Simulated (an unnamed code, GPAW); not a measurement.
# Polarisability and absorbance of two-dimensional Te2Pd (model structure), part 2 of 2

Aim: how much light one layer of Te2Pd (model structure) absorbs, and at which energies. The cell was made here by substitution or stacking, whether or not such a phase is known. The cell is first relaxed with the unnamed code.

GPAW 26.7.0; DFT, LDA, plane-wave PAW (GPAW data sets), scalar-relativistic, RPA, optical limit.

So far: Set-up; Relaxation.

## 3. Ground state

The self-consistent density comes first; it also tells whether there is a gap, which decides the occupations and the need for a Drude term.

This step: DFT, LDA, plane-wave PAW (GPAW data sets), scalar-relativistic, ground state (GPAW 26.7.0).

The cell differs from the one that the last finished run ended in (c 29.276 → 18.648 Å).

gs.py

```python
from ase import Atoms
from ase.dft.bandgap import bandgap
from gpaw import GPAW, PW, FermiDirac

atoms = Atoms(['Te', 'Te', 'Pd'],
              cell=[[3.926883582501, 0.000000002864, 0.000000000000],
                    [-1.963441793731, 3.400780938717, 0.000000000000],
                    [0.000000000000, 0.000000000000, 18.648500000000]],
              scaled_positions=[[1.000000000000, 1.000000000000, 0.573019159500],
                                [0.666666666667, 0.333333333333, 0.426980840500],
                                [0.333333333333, 0.666666666667, 0.500000000000]],
              pbc=[True, True, False])
atoms.calc = GPAW(mode=PW(500), xc='LDA', kpts={'size': (7, 7, 1), 'gamma': True},
                  occupations=FermiDirac(0.05), maxiter=150, txt='gs.txt')
print('energy (eV)', atoms.get_potential_energy())
print('Fermi level (eV)', atoms.calc.get_fermi_level())
print('valence electrons', atoms.calc.get_number_of_electrons())
print('gap (eV)', bandgap(atoms.calc, output=None)[0])
print('direct gap (eV)', bandgap(atoms.calc, direct=True, output=None)[0])
atoms.calc.write('gs.gpw')
```

Run with:

```
$ OMP_NUM_THREADS=1 python gs.py
```

Numbers of over 12 decimals in the logs are rounded to 6 here.

Log:

```text
__  _  _
 | _ |_)|_||  |
 |__||  | ||/\| - 26.7.0

Versions:
  Python: 3.12.14
  ASE:    3.29.0
  Numpy:  2.5.5
  Scipy:  1.18.1
  Libxc:  7.0.0

Input parameters:
  mode=PW(ecut=500.0),
  kpts=MonkhorstPack(size=(7, 7, 1), gamma=True),
  maxiter=150,
  occupations=Occupations(name='fermi-dirac', width=0.05, fixmagmom=False),
  xc=XC(name='LDA')

Diagonalizing LCAO Hamiltonian
Converting LCAO to pw mode

              Te

        Pd

            Te

Atoms  # Å, Bohr magnetons
|   | symbol |         x |        y |         z |    initial magnetic moments |
| 0 |     Te |  1.963442 | 3.400781 | 10.685948 | ( 0.0000,  0.0000,  0.0000) |
| 1 |     Te |  1.963442 | 1.133594 |  7.962552 | ( 0.0000,  0.0000,  0.0000) |
| 2 |     Pd | -0.000000 | 2.267187 |  9.324250 | ( 0.0000,  0.0000,  0.0000) |

Unit cell  # Å
| periodic |         x |        y |         z |   lengths |     angles |
|      yes |  3.926884 | 0.000000 |  0.000000 |  3.926884 |  90.000000 |
|      yes | -1.963442 | 3.400781 |  0.000000 |  3.926884 |  90.000000 |
|       no |  0.000000 | 0.000000 | 18.648500 | 18.648500 | 120.000000 |

Number of symmetries: 6
Symmetry operations  # r_c * U_cc + t_c -> r_c
|   | kind |            matrix            |
| 0 |  σ   |  1, 1, 0,  0,-1, 0,  0, 0, 1 |
| 1 |  E   |  1, 0, 0,  0, 1, 0,  0, 0, 1 |
| 2 |  C3  |  0, 1, 0, -1,-1, 0,  0, 0, 1 |
| 3 |  σ   |  0,-1, 0, -1, 0, 0,  0, 0, 1 |
| 4 |  σ   | -1, 0, 0,  1, 1, 0,  0, 0, 1 |
| 5 |  C3  | -1,-1, 0,  1, 0, 0,  0, 0, 1 |

BZ-sampling:
  Number of BZ points: 49
  Number of IBZ points: 8

  Monkhorst-Pack size: [7, 7, 1]
  Monkhorst-Pack shift: [0, 0, 0]

K-points  # in reciprocal-cell coordinates
|   |                                coordinates |     weight |
| 0 | (  0.00000000,   0.00000000,   0.00000000) | 0.02040816 |
| 1 | (  0.14285714,   0.00000000,   0.00000000) | 0.12244898 |
| 2 | (  0.28571429,  -0.14285714,   0.00000000) | 0.12244898 |
| 3 | (  0.28571429,   0.00000000,   0.00000000) | 0.12244898 |
| 4 | (  0.42857143,  -0.14285714,   0.00000000) | 0.24489796 |
| 5 | (  0.42857143,   0.00000000,   0.00000000) | 0.12244898 |
| 6 | (  0.42857143,   0.28571429,   0.00000000) | 0.12244898 |
| 7 | (  0.42857143,   0.42857143,   0.00000000) | 0.12244898 |

Plane wave coefficients: 6351
Cutoff: 500.0 eV

Spin-components: 1 (collinear spins)
Bands:           20
Projectors:      16
Spin-degeneracy: 2
Datatype:        complex128

Parallelization:
  kpt:    1
  domain: 1
  band:   1

Density:
  Valence electrons: 28.0
  Components: 1
  Grid points: [21 21 98]
  Charge: 0.0  # |e|

Potential:
  Grid points: [21 21 98]

species:
  Te:
    name:    Tellurium
    id:
    Z:       52.0
    valence: 6
    core:    46
    charge:  0.0  # [|e|]
    compensation charges:
      type: gauss
      rc: 0.36  # [Å]
      lmax: 2
    cutoffs:
      filter: 2.09  # [Å]
      core: 3.17  # [Å]
    projectors
    | kind |    occ | energy [eV] | rcut [Å] |
    |   5s |  2.000 |     -15.337 |    1.180 |
    |   5p |  4.000 |      -6.113 |    1.196 |
    |    s |        |      11.875 |    1.180 |
    |    p |        |      21.098 |    1.196 |
    |    d |        |       0.000 |    1.238 |

    Using partial waves for Te as LCAO basis

  Pd:
    name:    Palladium
    id:
    Z:       46.0
    valence: 16
    core:    30
    charge:  0.0  # [|e|]
    compensation charges:
      type: gauss
      rc: 0.38  # [Å]
      lmax: 2
    cutoffs:
      filter: 2.38  # [Å]
      core: 2.28  # [Å]
    projectors
    | kind |    occ | energy [eV] | rcut [Å] |
    |   5s |  0.000 |      -3.604 |    1.228 |
    |   4p |  6.000 |     -51.371 |    1.360 |
    |   5p |  0.000 |      -0.356 |    1.360 |
    |   4d | 10.000 |      -4.308 |    1.228 |
    |    s |        |      23.607 |    1.228 |
    |    d |        |      22.904 |    1.228 |

    Using partial waves for Pd as LCAO basis

Reference energy: -506373.070384  # eV

eigensolver:
  PPCG
  Converge bands: occupied
  niter=2

density mixing:
  MSR1-Mixer
  Pratt-step length: 0.05
  Maximum mixing coefficient: 0.75
  Old densities: 10
  SVD Regularization: 0.005
  Good broyden scale: 1.0
  Trust region scale: 1.0
  Backstep threshold: 4.0
  History deletion threshold: 6.0
  Fourier metric: weight=20.0, sigma=0.015

occupation numbers:
  Fermi-Dirac:
    width: 0.0500  # eV

poisson solver:
  ecut: 4000.0  # eV

xc functional:
  name: None

convergence criteria:
- Maximum [total energy] change in last 3 cyles: 0.0005 eV / valence electron
- Maximum integral of absolute [dens]ity change: 0.0001 electrons / valence electron
- Maximum integral of absolute [eigenst]ate change: 4e-08 eV^2 / valence electron
maximum number of iterations: 150

SCF iterations
|iter     |      energy | eigst |  dens |
|iter:   1||  -17.139745 | +0.57 |       |
|iter:   2||  -15.368975 | -0.78 | -0.85 |
|iter:   3||  -13.683029 | -0.40 | -0.98 |
|iter:   4||  -13.618154 | -1.89 | -1.45 |
|iter:   5||  -13.569109 | -2.24 | -1.62 |
|iter:   6||  -13.564533 | -2.80 | -2.20 |
|iter:   7||  -13.564362c| -3.26 | -2.95 |
|iter:   8||  -13.564390c| -3.73 | -3.65 |
|iter:   9||  -13.564402c| -4.10 | -4.26c|
|iter:  10||  -13.564407c| -4.55 | -4.58c|
|iter:  11||  -13.564409c| -4.90 | -5.04c|
|iter:  12||  -13.564410c| -5.33 | -5.29c|
|iter:  13||  -13.564410c| -5.73 | -5.73c|
|iter:  14||  -13.564411c| -6.19 | -5.97c|
|iter:  15||  -13.564411c| -6.58 | -6.09c|
|iter:  16||  -13.564411c| -7.06 | -6.00c|
|iter:  17||  -13.564411c| -7.35 | -6.59c|
|iter:  18||  -13.564411c| -7.59c| -7.05c|

Converged in 18 steps
Energy contributions relative to reference atoms: (reference = -506373.070384)

Energy contributions:
  Kinetic:           9.529304
  Coulomb:         -13.761526
  Zero:              0.008003
  External:          0.000000
  Xc:               -9.338519
  Entropy:          -0.003347
  Spinorbit:         0.000000
  ----------------------------
  Free energy:     -13.566084
  Extrapolated:    -13.564411

dipole moment: (-7.212470, -15.284970, -0.000539)  # |e|*Ang

Fermi level: -0.993
Eigenvalues  # (at kpt = [0.000, 0.000, 0.000])
| band index |      eig [eV] | occ [0-2] |
|          0 |       -52.348 |     2.000 |
|        ... |               |           |
|          6 |        -6.439 |     2.000 |
|          7 |        -6.421 |     2.000 |
|          8 |        -4.892 |     2.000 |
|          9 |        -4.891 |     2.000 |
|         10 |        -3.247 |     2.000 |
|         11 |        -1.980 |     2.000 |
|         12 |        -1.101 |     1.793 |
|         13 |        -1.101 |     1.793 |
|         14 |         0.720 |     0.000 |
|         15 |         0.720 |     0.000 |
|         16 |         2.797 |     0.000 |
|         17 |         2.884 |     0.000 |
|         18 |         3.612 |     0.000 |
|         19 |         3.926 |     0.000 |

Gap: 0.277 eV
Transition (v -> c):
  (s=0, k=0, n=13, [0.00, 0.00, 0.00]) -> (s=0, k=6, n=14, [0.43, 0.29, 0.00])
Direct/indirect transitions are different
Direct gap: 1.026 eV
Transition at: (s=0, k=1, n=13, [0.14, 0.00, 0.00])
vacuum-level: 3.662  # V

--- standard output ---
energy (eV) -13.564411
Fermi level (eV) -0.993024
valence electrons 28.0
gap (eV) 0.277370
direct gap (eV) 1.025780
```

Read-outs, printed or worked out from the files:

| Item | Value |
| --- | --- |
| energy | -13.56 eV |
| Fermi energy | -0.9930 eV |
| gap on the k-mesh | 0.2774 eV |
| direct gap on the mesh | 1.026 eV |
| electrons | 28 |

There is a gap, 0.28 eV on this mesh (points off the mesh can give less), so no carriers' term is needed.

## 4. Bands for the response

The response needs many more empty bands than the density does.

This step: DFT, LDA, plane-wave PAW (GPAW data sets), scalar-relativistic, bands at fixed density (GPAW 26.7.0).

nscf.py

```python
from ase.dft.bandgap import bandgap
from gpaw import GPAW, FermiDirac

calc = GPAW('gs.gpw').fixed_density(kpts={'size': (24, 24, 1), 'gamma': True}, nbands=60, convergence={'bands': 54},
                                    occupations=FermiDirac(0.001), txt='nscf.txt')
print('gap (eV)', bandgap(calc, output=None)[0])
print('direct gap (eV)', bandgap(calc, direct=True, output=None)[0])
print('top band over the Fermi level (eV)', min(calc.get_eigenvalues(kpt=k)[53] for k in range(len(calc.get_ibz_k_points()))) - calc.get_fermi_level())
calc.write('full.gpw', mode='all')
```

Run with:

```
$ OMP_NUM_THREADS=1 python nscf.py
```

Log:

```text
Diagonalizing LCAO Hamiltonian
Converting LCAO to pw mode
convergence criteria:
- Maximum integral of absolute [eigenst]ate change: 4e-08 eV^2 / valence electron
maximum number of iterations: 150

SCF iterations
|iter     |      energy | eigst |  dens |
|iter:   1||             | +3.56 |       |
|iter:   2||             | +2.18 |       |
|iter:   3||             | +1.29 |       |
|iter:   4||             | +0.21 |       |
|iter:   5||             | -0.59 |       |
|iter:   6||             | -1.45 |       |
|iter:   7||             | -2.06 |       |
|iter:   8||             | -2.70 |       |
|iter:   9||             | -3.16 |       |
|iter:  10||             | -3.62 |       |
|iter:  11||             | -4.00 |       |
|iter:  12||             | -4.38 |       |
|iter:  13||             | -4.73 |       |
|iter:  14||             | -5.07 |       |
|iter:  15||             | -5.39 |       |
|iter:  16||             | -5.71 |       |
|iter:  17||             | -5.94 |       |
|iter:  18||             | -6.17 |       |
|iter:  19||             | -6.40 |       |
|iter:  20||             | -6.59 |       |
|iter:  21||             | -6.78 |       |
|iter:  22||             | -6.92 |       |
|iter:  23||             | -7.04 |       |
|iter:  24||             | -7.15 |       |
|iter:  25||             | -7.26 |       |
|iter:  26||             | -7.35 |       |
|iter:  27||             | -7.47c|       |
SCF steps: 27
  __  _  _
 | _ |_)|_||  |
 |__||  | ||/\| - 26.7.0

Versions:
  Python: 3.12.14
  ASE:    3.29.0
  Numpy:  2.5.5
  Scipy:  1.18.1
  Libxc:  7.0.0

Input parameters:
  mode=PW(ecut=500.0),
  convergence={'bands': 54},
  gpts=array([21, 21, 98]),
  kpts=MonkhorstPack(size=(24, 24, 1), gamma=True),
  maxiter=150,
  nbands=60,
  occupations=Occupations(name='fermi-dirac', width=0.001, fixmagmom=False),
  parallel={},
  xc=XC(name='LDA')

--- standard output ---
gap (eV) 0.189893
direct gap (eV) 0.608019
top band over the Fermi level (eV) 17.010557
```

Read-outs, printed or worked out from the files:

- gap on the k-mesh: 0.1899 eV
- direct gap on the mesh: 0.6080 eV

## 5. Dielectric function, RPA

Transitions between filled and empty bands, summed over the zone, give the optical response, so mesh, band count and broadening shape it.

The induced potential is part of this response.

This step: DFT, LDA, plane-wave PAW (GPAW data sets), scalar-relativistic, RPA, optical limit (GPAW 26.7.0).

df.py

```python
from gpaw.response.df import DielectricFunction

df = DielectricFunction('full.gpw', frequencies={'type': 'nonlinear', 'domega0': 0.03, 'omega2': 8},
                        ecut=30,
                        eta=0.15,
                        nbands=54,
                        truncation='2D',
                        txt='df.txt')
for direction in ['x', 'z']:
    df.get_polarizability(xc='RPA', direction=direction, filename=f'df_{direction}.csv')
```

Run with:

```
$ OMP_NUM_THREADS=1 python df.py
```

Log:

```text
Using integrator: PointIntegrator
NonLinearFrequencyDescriptor(from 0.000 to 70.925 eV, 507 points)
Nonperiodic BCs:  [False False  True]
Using integrator: PointIntegrator
NonLinearFrequencyDescriptor(from 0.000 to 70.925 eV, 507 points)
Nonperiodic BCs:  [False False  True]

Calculating chi0 body with:
    Ground state adapter containing:
    Number of spins: 1
    Number of kpoints: 576
    Number of irreducible kpoints: 61
    Number of completely occupied states: 14
    Number of partially occupied states: 14

    Linear response parametrization:
    q_c: [0.0, 0.0, 0.0]
    Number of frequency points: 507
    Planewave cutoff: 30.0
    Number of bands: 54
    Number of planewaves: 95
    Broadening (eta): 0.15

Integrating chi0 body.

Symmetries of q_c:
    Direct symmetries (Uq -> q): 6
    Indirect symmetries (TUq -> q): 6
In total 12 allowed symmetries.

61 groups of equivalent kpoints. 89.409722% reduction.

Integral kind: spectral function

Calculating chi0 optical extensions with:
    Ground state adapter containing:
    Number of spins: 1
    Number of kpoints: 576
    Number of irreducible kpoints: 61
    Number of completely occupied states: 14
    Number of partially occupied states: 14

    Linear response parametrization:
    Number of frequency points: 507
    Planewave cutoff: 30.0
    Number of bands: 54
    Number of planewaves: 95
    Broadening (eta): 0.15
Integrating chi0 head and wings.

Symmetries of q_c:
    Direct symmetries (Uq -> q): 6
    Indirect symmetries (TUq -> q): 6
In total 12 allowed symmetries.

61 groups of equivalent kpoints. 89.409722% reduction.

Integral kind: spectral function wings
```

Read-outs, printed or worked out from the files:

```
static polarisability along x : 18.83 Å
strongest absorbance peak     : 1.108 eV
peak absorbance               : 13.30 %
```

The absorbance of the free sheet, E ∥ x has structure finer than the step of the table below, so its rows give means over 1 eV, whole bins alone (the curve runs from 0 to 17.0 eV). Peaks (eV: height): 1.1: 13.3, 5.7: 12.3, 10.0: 8.37.

Values under the direct gap are tails of Lorentzian lines. The absorbance of the free sheet, E ∥ x by photon energy; means over each step:

```
photon energy (eV)  absorbance of the free sheet, E ∥ x (%)
                 1                                     9.53
                 2                                     9.25
                 3                                     8.38
                 4                                     4.90
                 5                                     6.68
                 6                                     11.3
                 7                                     8.93
                 8                                     6.33
                 9                                     6.77
                10                                     7.86
                11                                     6.34
                12                                     5.55
                13                                     5.18
                14                                     5.43
                15                                     4.38
                16                                     3.72
```

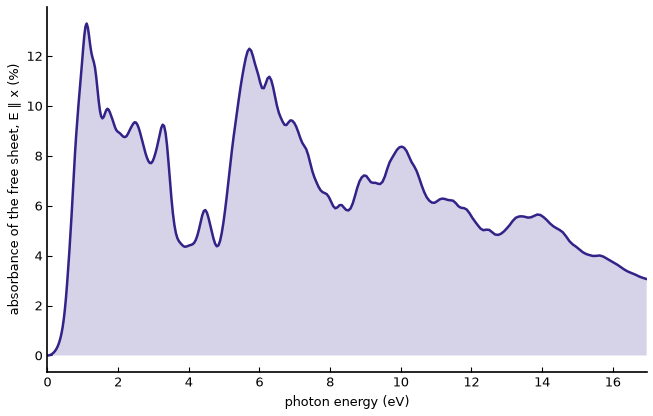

Absorbance of the free sheet, E ∥ x against photon energy.

Values under the direct gap are tails of Lorentzian lines. Im polarisability per area against photon energy; read off at these points:

```
photon energy (eV)  E ∥ x (Å)  E ∥ z (Å)
               0.0          0          0
               1.0       21.7    0.00375
               2.0       7.75     0.0225
               3.0       4.48     0.0317
               4.0       1.81     0.0683
               5.0       1.84      0.150
               5.7       3.87     0.0893
               6.0       3.27     0.0940
               7.0       2.30      0.145
               8.0       1.31      0.105
               9.0       1.36      0.155
              10.0       1.44      0.208
              11.0      0.938      0.266
              12.0      0.774      0.317
              13.0      0.649      0.295
              14.0      0.665      0.264
              15.0      0.473      0.370
              16.0      0.383      0.530
              16.5      0.327      0.588
```

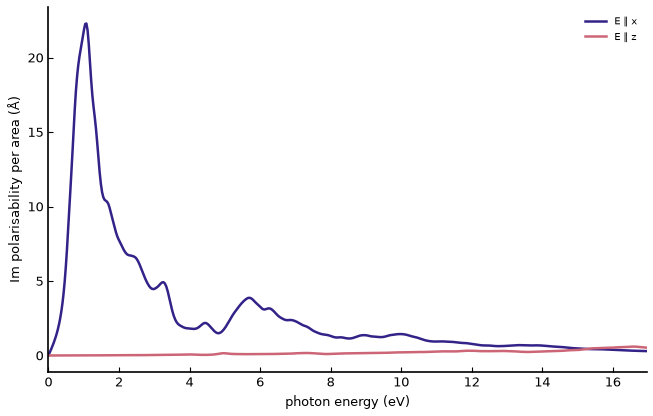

Im polarisability per area against photon energy.

The Re polarisability per area by photon energy:

```
photon energy (eV)  E ∥ x (Å)  E ∥ z (Å)
                 0       18.8      0.425
                 1       10.9      0.431
                 2      -1.11      0.432
                 3      -1.05      0.449
                 4     -0.630      0.455
                 5       1.13      0.450
                 6     -0.693      0.455
                 7      -1.19      0.477
                 8      -1.02      0.464
                 9     -0.633      0.483
                10     -0.725      0.490
                11     -0.810      0.491
                12     -0.823      0.437
                13     -0.610      0.405
                14     -0.689      0.489
                15     -0.699      0.553
                16     -0.639      0.474
```

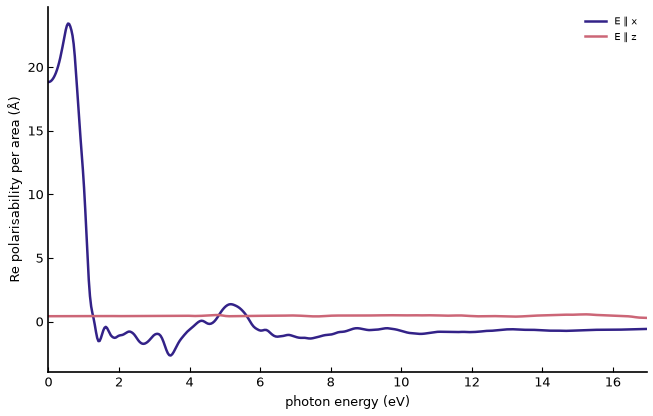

Re polarisability per area against photon energy.

## 6. What came out

| Item | Value |
| --- | --- |
| static polarisability along x | 18.8 Å |
| strongest absorbance peak | 1.11 eV |
| peak absorbance | 13.3 % |

What this shows: At this level (LDA, RPA) the Te2Pd sheet has a static in-plane polarisability of 18.83 Å and absorbs 8.8 % of green light at normal incidence. In the base run the highest peak of the absorbance is 13.3 % of normally incident light, at 1.11 eV (E ∥ x, up to 17 eV). On the mesh the gap is 0.19 eV and the least direct gap 0.61 eV, so on this mesh the band edges lie at different points. Excitons and phonon-assisted transitions are missing; LDA gaps are as a rule too small, which pulls the onset down and the polarisability up. Spin-orbit coupling is left out although heavy atoms are present. The sum runs over mesh points, so small or evenly spaced maxima can still be ripples of the mesh. The curves end at 17 eV, about where the summed bands run out. GPAW gives the polarisability directly, with the Coulomb interaction cut off across the sheet. The gap is small and seen on the mesh alone; bands may touch between the points, and no carriers' term was added. In this version of GPAW the matrix elements of the optical limit are incomplete, which can lower ε − 1 by up to a tenth where first-row anions or d states rule, and shift it by more in d metals.

[Machine, clock and banner lines and Python warnings are left out of the logs.]

[Logs are printed without paths, hosts, clocks, repeated set-up lines and the standing remarks that a program may print on its own settings, such as how far it seeks lower states.]

[Hosts, paths, dates, database ids (printed as entryN), source tags and the programs' standing remarks are cut or masked in the printed files.]
